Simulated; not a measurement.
# C₆H₁₆O₄Zr: a spread of methods and bases

How do the results and run time of C₆H₁₆O₄Zr respond when the settings are drawn wide?

Computed with an electronic-structure code, Gaussian basis. Level: the settings change from run to run.

**1. The relaxed structure**

An earlier PBE0-D4 in a triple-zeta def2 set relaxation fixed the geometry. Zr takes a core potential in def2 sets; no spin-orbit term is included.

SMILES `CC[O][Zr]([OH])([O]CC)[O]CC`, 27 atoms, charge 0, spin multiplicity 1.

Atoms are counted from 1 here; the program's logs count them from 0.

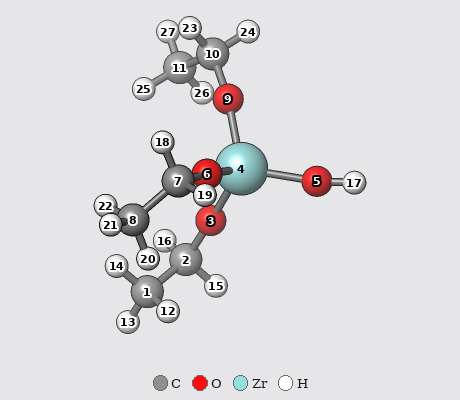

The structure; carbon grey, oxygen red, zirconium light teal, hydrogen white; atoms are numbered from 1 in the order of the file.

Coordinates:

```xyz
27
charge 0, multiplicity 1
C    -2.64710    1.07274    1.34415
C    -2.18899   -0.36136    1.50124
O    -0.83800   -0.50214    1.20759
Zr    1.03316   -0.51951    0.75942
O     2.07592   -1.02055    2.31335
O     1.53953    1.23638    0.15146
C     1.76812    2.52899   -0.30449
C     0.48174    3.32085   -0.40338
O     1.30407   -1.77786   -0.67476
C     1.23948   -2.69515   -1.71684
C    -0.18447   -3.13311   -1.98802
H    -2.08962    1.72911    2.01642
H    -3.71128    1.16414    1.57724
H    -2.48717    1.41758    0.32001
H    -2.37249   -0.70209    2.52880
H    -2.77176   -1.01473    0.83821
H     2.66993   -1.31176    2.99604
H     2.25619    2.48488   -1.28720
H     2.46576    3.03375    0.37689
H    -0.00424    3.38751    0.57264
H     0.68068    4.33490   -0.76021
H    -0.21181    2.84126   -1.09813
H     1.67128   -2.24562   -2.62103
H     1.85772   -3.56768   -1.46717
H    -0.80443   -2.27569   -2.26096
H    -0.61806   -3.59917   -1.09995
H    -0.21587   -3.85596   -2.80761
```

**2. BLYP/def2-SVPD**

Set apart from the defaults: charge -1, multiplicity 2, restricted open-shell orbitals, D4 dispersion, the search for lower states set to full.

in.yaml

```yaml
crystal:
  periodic: [false, false, false]
  atoms:
    - {symbol: C, position_ang: [-2.647103, 1.072739, 1.344147]}
    - {symbol: C, position_ang: [-2.188994, -0.361363, 1.501242]}
    - {symbol: O, position_ang: [-0.838002, -0.502136, 1.207590]}
    - {symbol: Zr, position_ang: [1.033162, -0.519514, 0.759417]}
    - {symbol: O, position_ang: [2.075925, -1.020550, 2.313346]}
    - {symbol: O, position_ang: [1.539529, 1.236377, 0.151465]}
    - {symbol: C, position_ang: [1.768122, 2.528987, -0.304486]}
    - {symbol: C, position_ang: [0.481735, 3.320848, -0.403384]}
    - {symbol: O, position_ang: [1.304070, -1.777861, -0.674758]}
    - {symbol: C, position_ang: [1.239476, -2.695151, -1.716840]}
    - {symbol: C, position_ang: [-0.184466, -3.133106, -1.988018]}
    - {symbol: H, position_ang: [-2.089619, 1.729110, 2.016417]}
    - {symbol: H, position_ang: [-3.711275, 1.164139, 1.577243]}
    - {symbol: H, position_ang: [-2.487168, 1.417577, 0.320008]}
    - {symbol: H, position_ang: [-2.372487, -0.702090, 2.528801]}
    - {symbol: H, position_ang: [-2.771758, -1.014729, 0.838208]}
    - {symbol: H, position_ang: [2.669931, -1.311758, 2.996036]}
    - {symbol: H, position_ang: [2.256187, 2.484878, -1.287204]}
    - {symbol: H, position_ang: [2.465760, 3.033754, 0.376889]}
    - {symbol: H, position_ang: [-0.004237, 3.387510, 0.572641]}
    - {symbol: H, position_ang: [0.680684, 4.334895, -0.760205]}
    - {symbol: H, position_ang: [-0.211808, 2.841264, -1.098130]}
    - {symbol: H, position_ang: [1.671275, -2.245623, -2.621028]}
    - {symbol: H, position_ang: [1.857719, -3.567679, -1.467175]}
    - {symbol: H, position_ang: [-0.804428, -2.275692, -2.260959]}
    - {symbol: H, position_ang: [-0.618057, -3.599166, -1.099949]}
    - {symbol: H, position_ang: [-0.215871, -3.855958, -2.807614]}
basis:
  gaussian: {orbitals: def2-SVPD}
total_charge: -1
magnetization: {spin_polarized: false, initial_magnetization: 1}
hamiltonian: {xc: {name: BLYP}, dispersion: d4}
scf: {lower_state_search: full}
```

Run with:

```bash
$ dft run in.yaml --threads 11 --pin off --events-out ev --progress --plain --max-ram 166912MiB --backend cuda --devices 0, --max-vram 75GiB
```

The program printed:

```text
Functional definition: BLYP
  name "BLYP"
  cite "Becke, Phys. Rev. A 38, 3098 (1988) doi:10.1103/PhysRevA.38.3098"
  cite "Lee, Yang & Parr, Phys. Rev. B 37, 785 (1988) doi:10.1103/PhysRevB.37.785"
  parameter beta = 0.0042
  parameter a = 0.04918
  parameter b = 0.132
  parameter c = 0.2533
  parameter d = 0.349
  exchange = b88_x(beta = beta)
  correlation = lyp_c(a = a, b = b, c = c, d = d)
3056 factors; their error is unknown
mean field evaluation 1: about -15907.3386 eV, gradient 1.2e2 eV
mean field evaluation 2: about -15494.2969 eV, gradient 3.7e2 eV
mean field evaluation 4: about -15937.1862 eV, gradient 4.3e1 eV
mean field evaluation 8: about -15941.7875 eV, gradient 2.0e0 eV
mean field evaluation 16: about -15941.6601 eV, gradient 7.6e-2 eV
mean field evaluation 32: about -15941.6601 eV, gradient 1.4e-5 eV
mean field evaluation 64: about -15940.7028 eV, gradient 1.7e0 eV
mean field evaluation 96: about -15890.7337 eV, gradient 1.1e2 eV
mean field evaluation 128: about -15344.2812 eV, gradient 3.5e2 eV
mean field evaluation 160: about -15941.6601 eV, gradient 1.5e-3 eV
mean field evaluation 192: about -15941.6601 eV, gradient 2.1e-2 eV
mean field evaluation 224: about -15863.3124 eV, gradient 1.7e2 eV
mean field evaluation 256: about -15941.6601 eV, gradient 3.0e-5 eV
mean field evaluation 288: about -15941.6601 eV, gradient 1.9e-4 eV
mean field evaluation 320: about -15941.6601 eV, gradient 1.5e-3 eV
mean field evaluation 352: about -15941.6601 eV, gradient 9.2e-2 eV
mean field -15941.66010313 eV, -585.8452031448 hartree, gradient 1.9e-5 eV, S^2 0.750000; 17 other end points of the search recorded, 0 dependent functions left out
reference -15941.66071217 eV, -585.8452255267 hartree; 49, 48 occupied and 325, 326 virtual orbitals, 3056 factors
Total energy: -15943.02597987 eV, -585.8953981890 hartree
```

Wall time 18 s (1 × H100 with 11 threads of AMD EPYC 7R13, shared host); peak host memory 1.1 GiB.

**3. BLYP/STO-3G**

Options: charge -1, multiplicity 2, atoms shaken by 0.03 Å, D3(BJ) with three-body dispersion.

in.yaml

```yaml
crystal:
  periodic: [false, false, false]
  atoms:
    - {symbol: C, position_ang: [-2.683462, 1.041943, 1.315663]}
    - {symbol: C, position_ang: [-2.154798, -0.332850, 1.523193]}
    - {symbol: O, position_ang: [-0.849673, -0.516706, 1.219093]}
    - {symbol: Zr, position_ang: [1.026004, -0.527497, 0.744992]}
    - {symbol: O, position_ang: [2.072933, -1.000365, 2.289133]}
    - {symbol: O, position_ang: [1.545303, 1.211292, 0.153720]}
    - {symbol: C, position_ang: [1.791450, 2.535490, -0.286334]}
    - {symbol: C, position_ang: [0.509563, 3.332109, -0.418331]}
    - {symbol: O, position_ang: [1.325396, -1.798638, -0.645004]}
    - {symbol: C, position_ang: [1.277413, -2.650733, -1.729780]}
    - {symbol: C, position_ang: [-0.210652, -3.169468, -1.982157]}
    - {symbol: H, position_ang: [-2.062907, 1.717940, 2.062255]}
    - {symbol: H, position_ang: [-3.723184, 1.187788, 1.541861]}
    - {symbol: H, position_ang: [-2.521986, 1.445403, 0.312620]}
    - {symbol: H, position_ang: [-2.322368, -0.747653, 2.542530]}
    - {symbol: H, position_ang: [-2.769655, -1.026075, 0.830793]}
    - {symbol: H, position_ang: [2.648373, -1.322591, 3.015307]}
    - {symbol: H, position_ang: [2.266012, 2.457872, -1.301692]}
    - {symbol: H, position_ang: [2.495586, 3.058231, 0.385836]}
    - {symbol: H, position_ang: [-0.034429, 3.404615, 0.614902]}
    - {symbol: H, position_ang: [0.693932, 4.347838, -0.750420]}
    - {symbol: H, position_ang: [-0.199347, 2.831552, -1.105247]}
    - {symbol: H, position_ang: [1.731352, -2.251880, -2.643853]}
    - {symbol: H, position_ang: [1.886698, -3.578905, -1.491620]}
    - {symbol: H, position_ang: [-0.755332, -2.211909, -2.210082]}
    - {symbol: H, position_ang: [-0.639972, -3.559601, -1.161000]}
    - {symbol: H, position_ang: [-0.212841, -3.849329, -2.766762]}
basis:
  gaussian: {orbitals: STO-3G}
total_charge: -1
magnetization: {spin_polarized: true, initial_magnetization: 1}
hamiltonian: {xc: {name: BLYP}, dispersion: d3bjatm}
output: {forces: true}
```

Run with:

```bash
$ dft run in.yaml --threads 11 --pin off --events-out ev --progress --plain --max-ram 166912MiB --backend cpu
```

The program printed, cut to the lines that bear on the results:

```text
Functional definition: BLYP
  name "BLYP"
  cite "Becke, Phys. Rev. A 38, 3098 (1988) doi:10.1103/PhysRevA.38.3098"
  cite "Lee, Yang & Parr, Phys. Rev. B 37, 785 (1988) doi:10.1103/PhysRevB.37.785"
[...]
1287 factors; integrals over basis functions are off by at most 6.6e-5 eV
[...]
mean field -109844.00395575 eV, -4036.6926904337 hartree, gradient 5.8e-6 eV, S^2 0.751055; 10 other end points of the search recorded, 0 dependent functions left out
[...]
reference -109844.00441188 eV, -4036.6927071962 hartree; 63, 62 occupied and 30, 31 virtual orbitals, 1287 factors
Total energy: -109845.24340125 eV, -4036.7382392156 hartree
Atom 0 at    -2.683462     1.041943     1.315663 Å, force     1.301922     4.261372     2.046970 eV/Å
Atom 1 at    -2.154798    -0.332850     1.523193 Å, force    -0.902009    -3.451106    -0.583961 eV/Å
[...]
Atom 17 at     2.266012     2.457872    -1.301692 Å, force     0.363054     0.311568    -0.414315 eV/Å
Atom 18 at     2.495586     3.058231     0.385836 Å, force     0.568187     0.538607     0.430465 eV/Å
Atom 19 at    -0.034429     3.404615     0.614902 Å, force     0.865526    -0.158895    -1.502702 eV/Å
Atom 20 at     0.693932     4.347838    -0.750420 Å, force    -0.060266     1.214813    -0.482639 eV/Å
Atom 21 at    -0.199347     2.831552    -1.105247 Å, force     0.039468     0.024840    -0.147734 eV/Å
Atom 22 at     1.731352    -2.251880    -2.643853 Å, force     0.123574     0.584437    -1.287677 eV/Å
Atom 23 at     1.886698    -3.578905    -1.491620 Å, force     0.149882    -0.218677    -0.154704 eV/Å
Atom 24 at    -0.755332    -2.211909    -2.210082 Å, force    -0.174049    -0.823440    -0.290562 eV/Å
Atom 25 at    -0.639972    -3.559601    -1.161000 Å, force    -1.719801    -2.041791     4.289581 eV/Å
Atom 26 at    -0.212841    -3.849329    -2.766762 Å, force    -0.451758    -1.872456    -2.521494 eV/Å
Dipole moment:     0.034765     0.115094    -0.076471 e Å
```

It took 4.9 s on 11 threads of AMD EPYC 7R13, shared host; peak memory 0.3 GiB.

Largest force 5.839 eV/Å, ⟨S²⟩ 0.751.

**4. r2SCAN0/def2-TZVPP**

This run has finite nuclei, D3(BJ) with three-body dispersion.

in.yaml

```yaml
crystal:
  periodic: [false, false, false]
  atoms:
    - {symbol: C, position_ang: [-2.647103, 1.072739, 1.344147]}
    - {symbol: C, position_ang: [-2.188994, -0.361363, 1.501242]}
    - {symbol: O, position_ang: [-0.838002, -0.502136, 1.207590]}
    - {symbol: Zr, position_ang: [1.033162, -0.519514, 0.759417]}
    - {symbol: O, position_ang: [2.075925, -1.020550, 2.313346]}
    - {symbol: O, position_ang: [1.539529, 1.236377, 0.151465]}
    - {symbol: C, position_ang: [1.768122, 2.528987, -0.304486]}
    - {symbol: C, position_ang: [0.481735, 3.320848, -0.403384]}
    - {symbol: O, position_ang: [1.304070, -1.777861, -0.674758]}
    - {symbol: C, position_ang: [1.239476, -2.695151, -1.716840]}
    - {symbol: C, position_ang: [-0.184466, -3.133106, -1.988018]}
    - {symbol: H, position_ang: [-2.089619, 1.729110, 2.016417]}
    - {symbol: H, position_ang: [-3.711275, 1.164139, 1.577243]}
    - {symbol: H, position_ang: [-2.487168, 1.417577, 0.320008]}
    - {symbol: H, position_ang: [-2.372487, -0.702090, 2.528801]}
    - {symbol: H, position_ang: [-2.771758, -1.014729, 0.838208]}
    - {symbol: H, position_ang: [2.669931, -1.311758, 2.996036]}
    - {symbol: H, position_ang: [2.256187, 2.484878, -1.287204]}
    - {symbol: H, position_ang: [2.465760, 3.033754, 0.376889]}
    - {symbol: H, position_ang: [-0.004237, 3.387510, 0.572641]}
    - {symbol: H, position_ang: [0.680684, 4.334895, -0.760205]}
    - {symbol: H, position_ang: [-0.211808, 2.841264, -1.098130]}
    - {symbol: H, position_ang: [1.671275, -2.245623, -2.621028]}
    - {symbol: H, position_ang: [1.857719, -3.567679, -1.467175]}
    - {symbol: H, position_ang: [-0.804428, -2.275692, -2.260959]}
    - {symbol: H, position_ang: [-0.618057, -3.599166, -1.099949]}
    - {symbol: H, position_ang: [-0.215871, -3.855958, -2.807614]}
basis:
  gaussian: {orbitals: def2-TZVPP, nuclear_model: gaussian}
hamiltonian: {xc: {name: r2SCAN0}, dispersion: d3bjatm}
```

Run with:

```bash
$ dft run in.yaml --threads 11 --pin off --events-out ev --progress --plain --max-ram 166912MiB --backend cuda --devices 0, --max-vram 75GiB
```

The program printed, cut to the lines that bear on the results:

```text
Functional definition: r2SCAN0
  name "r2SCAN0"
  cite "Bursch, Neugebauer, Ehlert & Grimme, J. Chem. Phys. 156, 134105 (2022) doi:10.1063/5.0086040"
  cite "Furness, Kaplan, Ning, Perdew & Sun, J. Phys. Chem. Lett. 11, 8208 (2020) doi:10.1021/acs.jpclett.0c02405"
  cite "Furness, Kaplan, Ning, Perdew & Sun, J. Phys. Chem. Lett. 11, 9248 (2020) doi:10.1021/acs.jpclett.0c03077"
  parent r2scan
[...]
3018 factors; their error is unknown
[...]
mean field -15954.70671357 eV, -586.3246572352 hartree, gradient 1.4e-5 eV, S^2 0.000000; 0 other end points of the search recorded, 0 dependent functions left out
reference -15954.70673515 eV, -586.3246580279 hartree; 48, 48 occupied and 542, 542 virtual orbitals, 3018 factors
Total energy: -15954.93014628 eV, -586.3328682357 hartree
```

Run time: 3.1 s. Hardware: 1 × H100 with 11 threads of AMD EPYC 7R13, shared host; peak host memory 1.2 GiB.

**5. rPW86-PBE/STO-3G**

Options: unrestricted orbitals, coordinates scaled by 0.96, finite nuclei, relativity set to scalar.

in.yaml

```yaml
crystal:
  periodic: [false, false, false]
  atoms:
    - {symbol: C, position_ang: [-2.541219, 1.029829, 1.290381]}
    - {symbol: C, position_ang: [-2.101434, -0.346908, 1.441192]}
    - {symbol: O, position_ang: [-0.804482, -0.482050, 1.159287]}
    - {symbol: Zr, position_ang: [0.991835, -0.498733, 0.729040]}
    - {symbol: O, position_ang: [1.992888, -0.979728, 2.220812]}
    - {symbol: O, position_ang: [1.477948, 1.186922, 0.145406]}
    - {symbol: C, position_ang: [1.697397, 2.427827, -0.292307]}
    - {symbol: C, position_ang: [0.462465, 3.188014, -0.387249]}
    - {symbol: O, position_ang: [1.251907, -1.706746, -0.647768]}
    - {symbol: C, position_ang: [1.189897, -2.587345, -1.648167]}
    - {symbol: C, position_ang: [-0.177088, -3.007782, -1.908497]}
    - {symbol: H, position_ang: [-2.006034, 1.659946, 1.935761]}
    - {symbol: H, position_ang: [-3.562824, 1.117573, 1.514153]}
    - {symbol: H, position_ang: [-2.387681, 1.360874, 0.307208]}
    - {symbol: H, position_ang: [-2.277587, -0.674007, 2.427649]}
    - {symbol: H, position_ang: [-2.660887, -0.974140, 0.804680]}
    - {symbol: H, position_ang: [2.563134, -1.259288, 2.876194]}
    - {symbol: H, position_ang: [2.165940, 2.385483, -1.235716]}
    - {symbol: H, position_ang: [2.367129, 2.912404, 0.361814]}
    - {symbol: H, position_ang: [-0.004068, 3.252009, 0.549735]}
    - {symbol: H, position_ang: [0.653456, 4.161500, -0.729797]}
    - {symbol: H, position_ang: [-0.203336, 2.727613, -1.054204]}
    - {symbol: H, position_ang: [1.604424, -2.155798, -2.516187]}
    - {symbol: H, position_ang: [1.783410, -3.424972, -1.408488]}
    - {symbol: H, position_ang: [-0.772251, -2.184665, -2.170521]}
    - {symbol: H, position_ang: [-0.593335, -3.455200, -1.055951]}
    - {symbol: H, position_ang: [-0.207237, -3.701720, -2.695310]}
basis:
  gaussian: {orbitals: STO-3G, nuclear_model: gaussian}
magnetization: {spin_polarized: true, initial_magnetization: 0}
hamiltonian: {xc: {name: rPW86-PBE}, pseudopotentials: {relativity: scalar}}
output: {forces: true}
```

Run with:

```bash
$ dft run in.yaml --threads 11 --pin off --events-out ev --progress --plain --max-ram 166912MiB --backend cpu
```

The program printed, cut to the lines that bear on the results:

```text
Functional definition: rPW86-PBE
  name "rPW86-PBE"
  cite "Murray, Lee & Langreth, J. Chem. Theory Comput. 5, 2754 (2009) doi:10.1021/ct900365q"
  cite "Perdew, Burke & Ernzerhof, Phys. Rev. Lett. 77, 3865 (1996) doi:10.1103/PhysRevLett.77.3865"
  parent pbe
[...]
1300 factors; integrals over basis functions are off by at most 5.0e-5 eV
[...]
mean field -111072.52354233 eV, -4081.8399525200 hartree, gradient 3.1e-5 eV, S^2 0.000000; 0 other end points of the search recorded, 0 dependent functions left out
[...]
reference -111072.52367192 eV, -4081.8399572826 hartree; 62, 62 occupied and 31, 31 virtual orbitals, 1300 factors
Total energy: -111072.52367192 eV, -4081.8399572826 hartree
Relativity: scalar
Atom 0 at    -2.541219     1.029829     1.290381 Å, force    -0.959580     1.729534    -0.086241 eV/Å
[...]
Atom 17 at     2.165940     2.385483    -1.235716 Å, force     1.440548     0.241701    -2.790733 eV/Å
Atom 18 at     2.367129     2.912404     0.361814 Å, force     2.011895     1.735350     1.708503 eV/Å
Atom 19 at    -0.004068     3.252009     0.549735 Å, force    -1.169928     0.191254     2.256969 eV/Å
Atom 20 at     0.653456     4.161500    -0.729797 Å, force     0.349899     2.377580    -0.820398 eV/Å
Atom 21 at    -0.203336     2.727613    -1.054204 Å, force    -1.647915    -1.074591    -1.611397 eV/Å
Atom 22 at     1.604424    -2.155798    -2.516187 Å, force     1.204190     0.951902    -2.749530 eV/Å
Atom 23 at     1.783410    -3.424972    -1.408488 Å, force     1.710648    -2.628051     0.363989 eV/Å
Atom 24 at    -0.772251    -2.184665    -2.170521 Å, force    -1.477464     1.960135    -0.642073 eV/Å
Atom 25 at    -0.593335    -3.455200    -1.055951 Å, force    -1.049761    -1.096752     2.036502 eV/Å
Atom 26 at    -0.207237    -3.701720    -2.695310 Å, force    -0.186866    -1.687143    -1.892069 eV/Å
Dipole moment:    -0.031701     0.008812     0.034416 e Å
```

It took 4.2 s on 11 threads of AMD EPYC 7R13, shared host; peak memory 0.56 GiB.

Largest force 7.041 eV/Å, dipole 0.23 D, ⟨S²⟩ 0.000.

**6. wB97X-V/def2-TZVPD**

Set apart from the defaults: charge -1, multiplicity 2.

in.yaml

```yaml
crystal:
  periodic: [false, false, false]
  atoms:
    - {symbol: C, position_ang: [-2.647103, 1.072739, 1.344147]}
    - {symbol: C, position_ang: [-2.188994, -0.361363, 1.501242]}
    - {symbol: O, position_ang: [-0.838002, -0.502136, 1.207590]}
    - {symbol: Zr, position_ang: [1.033162, -0.519514, 0.759417]}
    - {symbol: O, position_ang: [2.075925, -1.020550, 2.313346]}
    - {symbol: O, position_ang: [1.539529, 1.236377, 0.151465]}
    - {symbol: C, position_ang: [1.768122, 2.528987, -0.304486]}
    - {symbol: C, position_ang: [0.481735, 3.320848, -0.403384]}
    - {symbol: O, position_ang: [1.304070, -1.777861, -0.674758]}
    - {symbol: C, position_ang: [1.239476, -2.695151, -1.716840]}
    - {symbol: C, position_ang: [-0.184466, -3.133106, -1.988018]}
    - {symbol: H, position_ang: [-2.089619, 1.729110, 2.016417]}
    - {symbol: H, position_ang: [-3.711275, 1.164139, 1.577243]}
    - {symbol: H, position_ang: [-2.487168, 1.417577, 0.320008]}
    - {symbol: H, position_ang: [-2.372487, -0.702090, 2.528801]}
    - {symbol: H, position_ang: [-2.771758, -1.014729, 0.838208]}
    - {symbol: H, position_ang: [2.669931, -1.311758, 2.996036]}
    - {symbol: H, position_ang: [2.256187, 2.484878, -1.287204]}
    - {symbol: H, position_ang: [2.465760, 3.033754, 0.376889]}
    - {symbol: H, position_ang: [-0.004237, 3.387510, 0.572641]}
    - {symbol: H, position_ang: [0.680684, 4.334895, -0.760205]}
    - {symbol: H, position_ang: [-0.211808, 2.841264, -1.098130]}
    - {symbol: H, position_ang: [1.671275, -2.245623, -2.621028]}
    - {symbol: H, position_ang: [1.857719, -3.567679, -1.467175]}
    - {symbol: H, position_ang: [-0.804428, -2.275692, -2.260959]}
    - {symbol: H, position_ang: [-0.618057, -3.599166, -1.099949]}
    - {symbol: H, position_ang: [-0.215871, -3.855958, -2.807614]}
basis:
  gaussian: {orbitals: def2-TZVPD}
total_charge: -1
magnetization: {spin_polarized: true, initial_magnetization: 1}
hamiltonian: {xc: {name: wB97X-V}}
output: {forces: true}
```

Run with:

```bash
$ dft run in.yaml --threads 11 --pin off --events-out ev --progress --plain --max-ram 166912MiB --backend cuda --devices 0, --max-vram 75GiB
```

The program printed, cut to the lines that bear on the results:

```text
Functional definition: wB97X-V
  name "wB97X-V"
  cite "Mardirossian & Head-Gordon, Phys. Chem. Chem. Phys. 16, 9904 (2014) doi:10.1039/C3CP54374A"
  cite "Becke, J. Chem. Phys. 107, 8554 (1997) doi:10.1063/1.475007"
  cite "Vydrov & Van Voorhis, J. Chem. Phys. 133, 244103 (2010) doi:10.1063/1.3521275"
[...]
      + integral(e_c_pw_opposite_spin*poly(b97_u_opposite, cos0, cos1)) + vv10(b, c)
2948 factors; their error is unknown
1107 factors; integrals over basis functions are off by at most 6.4e-6 eV
[...]
mean field -15958.38440083 eV, -586.4598097491 hartree, gradient 1.9e-6 eV, S^2 0.750380; 6 other end points of the search recorded, 0 dependent functions left out
[...]
reference -15958.38440340 eV, -586.4598098433 hartree; 49, 48 occupied and 517, 518 virtual orbitals, 2948 factors
Total energy: -15958.38440340 eV, -586.4598098433 hartree
[...]
Atom 17 at     2.256187     2.484878    -1.287204 Å, force     0.031245     0.014588    -0.080913 eV/Å
Atom 18 at     2.465760     3.033754     0.376889 Å, force     0.026413     0.026206     0.032853 eV/Å
Atom 19 at    -0.004237     3.387510     0.572641 Å, force    -0.019591    -0.018969     0.062980 eV/Å
Atom 20 at     0.680684     4.334895    -0.760205 Å, force     0.023180     0.107783    -0.038266 eV/Å
Atom 21 at    -0.211808     2.841264    -1.098130 Å, force    -0.055795    -0.051662    -0.045815 eV/Å
Atom 22 at     1.671275    -2.245623    -2.621028 Å, force     0.021117     0.023808    -0.084655 eV/Å
Atom 23 at     1.857719    -3.567679    -1.467175 Å, force     0.017998    -0.040945     0.016652 eV/Å
Atom 24 at    -0.804428    -2.275692    -2.260959 Å, force    -0.044483     0.072277    -0.003623 eV/Å
Atom 25 at    -0.618057    -3.599166    -1.099949 Å, force    -0.003335    -0.003683     0.056023 eV/Å
Atom 26 at    -0.215871    -3.855958    -2.807614 Å, force     0.000657    -0.078480    -0.091296 eV/Å
Dipole moment:    -1.810422     0.853815    -1.854530 e Å
```

Wall time 23 s (1 × H100 with 11 threads of AMD EPYC 7R13, shared host); peak host memory 1.8 GiB.

Largest force 1.604 eV/Å, ⟨S²⟩ 0.750.

[end of part 1 of 2]
